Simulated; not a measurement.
Field-gradient calculation, with input and output: ScPt

The run: field-gradient calculation of ScPt (Pm-3m, 2 atoms in the cell). Method and program: DFT, PBE, all-electron PAW with datasets made for the crystal, scalar-relativistic, no spin polarisation.

The structure derives from a Materials Project entry. Its volume is 1.06 times that of the source entry. It belongs to a series of runs on one base structure; here: volume scaled by 1.06, crystal datasets. Figures and captions count atoms from 1; the log counts them from 0 in places.

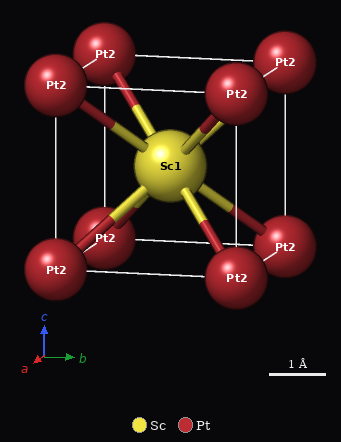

The structure (ball-and-stick view of the cell of the calculation, seen slightly off an axis; atoms are numbered from 1 in the order of the input). Near neighbours in the crystal (not all of them lie inside the picture): Sc has 8 Pt at 2.90 Å; Pt has 8 Sc at 2.90 Å.

The input
```yaml
crystal:
  lattice:
    - [3.3539479124, 0.0, 0.0]
    - [0.0, 3.3539479124, 0.0]
    - [0.0, 0.0, 3.3539479124]
  atoms:
    - { symbol: Sc, position: [0.5, 0.5, 0.5] }
    - { symbol: Pt, position: [0.0, 0.0, 0.0] }
kpoints:
  mp_grid: { grid: [12, 12, 12] }
scf:
  occupations: { method: fermi_dirac, width: 0.08 }
hamiltonian:
  xc: pbe
  pseudopotentials: { kind: all_electron, datasets: crystal }
output:
  forces: true
  stress: true
  eigenvalues: true
  efg: { contact_densities: true }
```

Run as:
```bash
dft run input.yaml --threads 1 --pin off --max-ram 2048MiB --backend cpu --events-out ev --progress --plain --runs-dir out
```

Log
```
hamiltonian.pseudopotentials.datasets: crystal makes datasets for this crystal and solves the spheres of its atoms anew in each pass: cutoff 260.0 eV, the density's 1040.0 eV; recipe 37176dab77d6.33, for an error of 0.50 meV an atom under PBE, 1.0 meV for the cell; an energy difference from a run of another recipe may be off by several times the error for the cell, under r2SCAN by more, where some 0.1 meV an atom stays at smaller errors; Sc in spheres of 1.376 Å, 11 of its electrons in bands; Pt in spheres of 1.376 Å, 18 of its electrons in bands
band count auto-derived: 21 (N_el = 29.0; filled up to band 15; 19 by the electrons, moments and atoms)
Pt: output.efg is read without spin–orbit coupling, which moves field gradients at and beside such atoms by some per cent and up to a factor of two; PAW files take it under magnetization.noncollinear and magnetization.spin_orbit
Engine: dft, x86_64-unknown-linux-gnu
Pseudopotentials: kind: all_electron
Pseudopotential: Sc, paw, valence charge 11, recommended cutoff 260 eV (normal), crystal/all_electron/pbe/scalar/gaussian/Sc, Koelling and Harmon's equation, gaussian nucleus
Pseudopotential: Pt, paw, valence charge 18, recommended cutoff 260 eV (normal), crystal/all_electron/pbe/scalar/gaussian/Pt, Koelling and Harmon's equation, gaussian nucleus
Functional definition: PBE
  parameter kappa = 0.804
  parameter beta = 0.06672455060314922
  exchange = pbe_x(kappa = kappa, mu = beta*pi^2/3)
  correlation = pbe_c(beta = beta)
Crystal: 2 atoms, lattice volume = 37.728 Å³
Basis set: ecut = 260 eV, 365 PW (Γ), exchange–correlation on 36×36×36 points (8 copies of the dense FFT grid, shifted against one another)
Bands: 21, of which v1, the nominal top of the filled ones, is band 15 counted from 1 (14 counted from 0)
Symmetry: 48 space group operations
Space group: Pm-3m (ITA 221), of the structure as read, at distance tolerance 3.4e-5 Å
k-points: 84 of 1728
Non-local potential: Sc, projectors of the file, l = 0: 2, l = 1: 2, l = 2: 2
Non-local potential: Pt, projectors of the file, l = 0: 3, l = 1: 2, l = 2: 2
PAW form: soft (Blöchl's): semilocal exchange-correlation on the pseudo side does not see the compensation charge
PAW one-centre angular grid: Sc, 590 points (default); XC on its mesh's 1957 points in the sphere
PAW one-centre angular grid: Pt, 590 points (default); XC on its mesh's 1817 points in the sphere
Initial density: superposition of atomic densities (neutral atoms: chi_scale 0, normalization atom)
Initial wavefunctions: pseudopotential atomic-orbital guess
Functional: x = pbe(κ = 0.804, μ = 0.2195149727645171), c = pbe(β = 0.06672455060314922)
iter 1 solved again at ethr=1.39e-2 eV; its pass at ethr=1.00e-1 eV (dr2=4.04e0 eV) is discarded
SCF iter   1: F=—  HF=-521756.044822 eV  |F-HF|=—  |Δ(HF+E_count)|=         —  Δρ=9.52e-2  dr2=4.13e0  ethr=1.39e-2  ⟨swp⟩=2.0  Hψ=9248  notcnv=0
preconditioner: auto → none  [metal: Δε(μ)=0.039 eV  Ē_g=6.354 eV  σ=0.080 eV  W_gap=0.12  n_scr=6 (ndim 8)  ℏωp=21.8 eV  f_vac=0.000  D(μ)=1.90/eV (n_scr^D=18)  sad-step TF]
SCF iter   2: F=—  HF=-521755.414597 eV  |F-HF|=—  |Δ(HF+E_count)|=   6.30e-1  Δρ=3.37e-2  dr2=4.89e-1  ethr=1.39e-2  ⟨swp⟩=2.0  Hψ=3528  notcnv=0
SCF iter   3: F=—  HF=-521755.262056 eV  |F-HF|=—  |Δ(HF+E_count)|=   1.53e-1  Δρ=1.43e-2  dr2=1.18e-1  ethr=1.69e-3  ⟨swp⟩=3.3  Hψ=4755  notcnv=0
SCF iter   4: F=—  HF=-521755.295811 eV  |F-HF|=—  |Δ(HF+E_count)|=   3.38e-2  Δρ=2.04e-2  dr2=2.54e-1  ethr=4.08e-4  ⟨swp⟩=3.2  Hψ=5492  notcnv=0  recentre
iter 5 solved again at ethr=2.63e-5 eV; its pass at ethr=4.08e-4 eV (dr2=7.62e-3 eV) is discarded
SCF iter   5: F=—  HF=-521755.288872 eV  |F-HF|=—  |Δ(HF+E_count)|=   6.94e-3  Δρ=3.89e-3  dr2=7.77e-3  ethr=2.63e-5  ⟨swp⟩=2.0  Hψ=6868  notcnv=0
SCF iter   6: F=—  HF=-521755.288968 eV  |F-HF|=—  |Δ(HF+E_count)|=   9.56e-5  Δρ=1.54e-3  dr2=8.07e-4  ethr=2.63e-5  ⟨swp⟩=2.0  Hψ=3045  notcnv=0
SCF iter   7: F=—  HF=-521755.289310 eV  |F-HF|=—  |Δ(HF+E_count)|=   3.42e-4  Δρ=1.88e-4  dr2=2.84e-5  ethr=2.78e-6  ⟨swp⟩=2.6  Hψ=4294  notcnv=0
SCF iter   8: F=—  HF=-521755.289261 eV  |F-HF|=—  |Δ(HF+E_count)|=   4.94e-5  Δρ=5.32e-5  dr2=8.50e-7  ethr=9.79e-8  ⟨swp⟩=2.5  Hψ=4271  notcnv=0
SCF iter   9: F=—  HF=-521755.289262 eV  |F-HF|=—  |Δ(HF+E_count)|=   4.56e-7  Δρ=1.50e-5  dr2=1.00e-7  ethr=2.93e-9  ⟨swp⟩=3.0  Hψ=3740  notcnv=0
SCF iter  10: F=-521755.289262 eV  HF=-521755.289262 eV  |F-HF|=2.21e-9  |Δ(HF+E_count)|=   7.97e-9  Δρ=2.71e-6  dr2=3.75e-9  ethr=3.46e-10  ⟨swp⟩=2.1  Hψ=3054  notcnv=0
SCF 1 converged in 10 iterations: F = -521755.289269 eV  dr2 = 3.75e-9
  Residual-converged pass: ⟨swp⟩=3.7  Hψ=4038  notcnv=0  max |occ|·‖R‖ = 5.2e-6 eV (tolerance 5.3e-6 eV)  dr2=3.44e-9  dr2_onsite=1.36e-9  max |Δocc| = 6.2e-10
  greatest PAW one-centre occupation: 1.001 electrons in one spin orbital (limit 2), on the Pt atom at site 1 (counted from 0), in its partial waves of l = 0
```

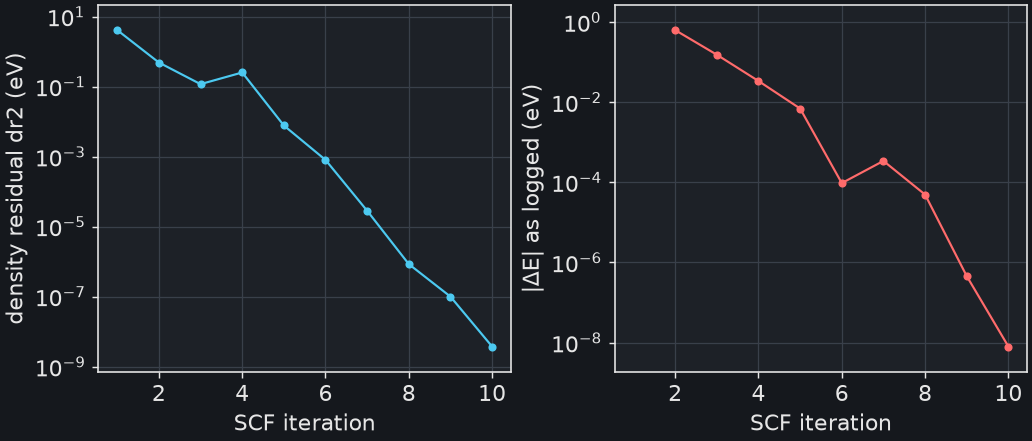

Convergence of the self-consistent field: density residual dr2 and size of the energy change against the SCF iteration. The residual comes down, with one marked jump up, by a factor of about 2, at step 4.

```
SCF converged after 10 iterations
Free energy (F): -521755.289269 eV
Harris-Foulkes:  -521755.289269 eV  (|F-HF|=2.21e-9)
Internal energy: -521755.258733 eV  (E = F + TS)
E sigma→0 (E₀):  -521755.274001 eV
Entropy (-TS):   -0.030536 eV (-15.268 meV/atom)
Past the cutoff: the bands carry plane waves up to 1.75 times it, of which those up to 1.5 times it add -0.000427 eV an atom, each by itself; the spheres take 0.000270 eV an atom off the energy for waves past 1.75 times it
By the cutoff:   a pressure is off by up to 0.007 GPa (1.2 times the spheres' own share and the shells' term, over an atom's volume, and 0.004 GPa: a bound that held against runs at twice the plane waves)
Past the cutoffs: a stress includes 0.0006 GPa for waves and charges beyond them, in addition to the slope of what the spheres take
In the spheres:  the bands' charges fall short by 4.4e-7 e at most (sound up to 1e-3)
Fermi energy:    18.038359 eV
--- Per-component energies (eV) ---
  E_band       = -303.157914
  E_kinetic    = 324.305093
  E_local      = -1925.789252  (includes V_loc(G=0)·N_el)
  E_nonlocal   = 157.768157
  E_hartree    = 996.258356
  E_xc         = -120.589956
  E_vxc        = -156.337419  (∫ρ·V_xc dr)
  E_paw        = -524593.100670  (= ΣΔE_a)
  E_vpaw       = -7493.599941  (= ΣTr[D̂ρ^β])
  E_ewald      = -3392.092292
  E_smearing   = -0.030536  (= −TS)
  E_closure    = 6797.981832  (closes the sum)
  Σ components = -521755.289269   (vs F -521755.289269, Δ=0.00e0)
  The terms above E_closure are by the made datasets' own strengths, without shells solved beside the bands.
--- Forces (eV/Å), atoms counted from 1 ---
  atom   1  Sc     0.00000000    -0.00000000     0.00000000
  atom   2  Pt     0.00000000     0.00000000     0.00000000
  max |Σ_I F_I| component: 5.98e-30 eV/Å
--- Stress (GPa, compression-positive) ---
       -5.516483      -0.000000       0.000000
       -0.000000      -5.516483       0.000000
        0.000000       0.000000      -5.516483
  P = ⅓ Tr σ = -5.5165 GPa (-55.165 kbar)
--- PAW observables at the nuclei: V_zz in 10²¹ V/m², potentials from the cell's mean, atoms counted from 1 ---
  atom   1  Sc V_zz =    -0.000000   η = 0.0000   by run symmetry: forbidden
            electrostatic potential = -2376.205712 V   contact ρ = 48606.189807 e/Å³
  atom   2  Pt V_zz =    -0.000000   η = 0.0000   by run symmetry: forbidden
            electrostatic potential = -16118.472028 V   contact ρ = 12077778.929036 e/Å³
--- Band table (eV; the first three rows and the last of 84) ---
  k-point 0: bands = ["-80.3307", "-34.5338", "-34.5338", "-34.5338", "-31.9713", "-10.4935", "-10.4935", "-10.4935", "10.3973", "13.3488", "13.3488", "15.4551", "15.4551", "15.4551", "19.4327", "19.4327", "21.2154", "21.2154", "21.2154"]
  k-point 1: bands = ["-80.3307", "-34.5359", "-34.5337", "-34.5337", "-31.9699", "-10.5057", "-10.4929", "-10.4929", "10.5150", "13.3902", "13.4189", "15.4286", "15.4286", "15.4765", "19.3510", "19.4510", "20.9865", "20.9865", "21.1742"]
  k-point 2: bands = ["-80.3306", "-34.5416", "-34.5333", "-34.5333", "-31.9661", "-10.5387", "-10.4912", "-10.4912", "10.8571", "13.5084", "13.6180", "15.3576", "15.3576", "15.5366", "19.1235", "19.4535", "20.4934", "20.4934", "21.0608"]
  k-point 83: bands = ["-80.3291", "-34.5556", "-34.5556", "-34.5556", "-31.9287", "-10.6296", "-10.6296", "-10.6296", "14.0604", "14.0604", "14.0604", "16.6094", "16.6094", "16.8643", "16.8643", "16.8643", "20.7827", "21.4425", "21.4425"]
```

Summary

```json
{"quantity": "outcome", "value": "converged"}
{"quantity": "space group (tolerance 0.01 Å)", "value": "Pm-3m (221)"}
{"quantity": "electrons in bands (core shells apart)", "value": "29"}
{"quantity": "free energy", "value": "−521755.2893 eV"}
{"quantity": "Fermi energy", "value": "18.038 eV"}
{"quantity": "pressure", "value": "−5.52 GPa"}
{"quantity": "field gradient V_zz (10²¹ V/m²)", "value": "zero at all sites"}
{"quantity": "largest force (length of the vector)", "value": "under 0.001 eV/Å"}
{"quantity": "hardware", "value": "1 thread of Intel Xeon (Granite Rapids), 144 GiB of memory available, shared host"}
{"quantity": "wall time", "value": "9.1 s"}
{"quantity": "peak memory", "value": "0.6 GiB"}
```

Remarks

Warnings of the run: the field gradients leave out spin–orbit coupling. Spin–orbit coupling is left out, which matters for Pt. The cell is under a tension of 5.5 GPa at this level, so it is not at its equilibrium volume.
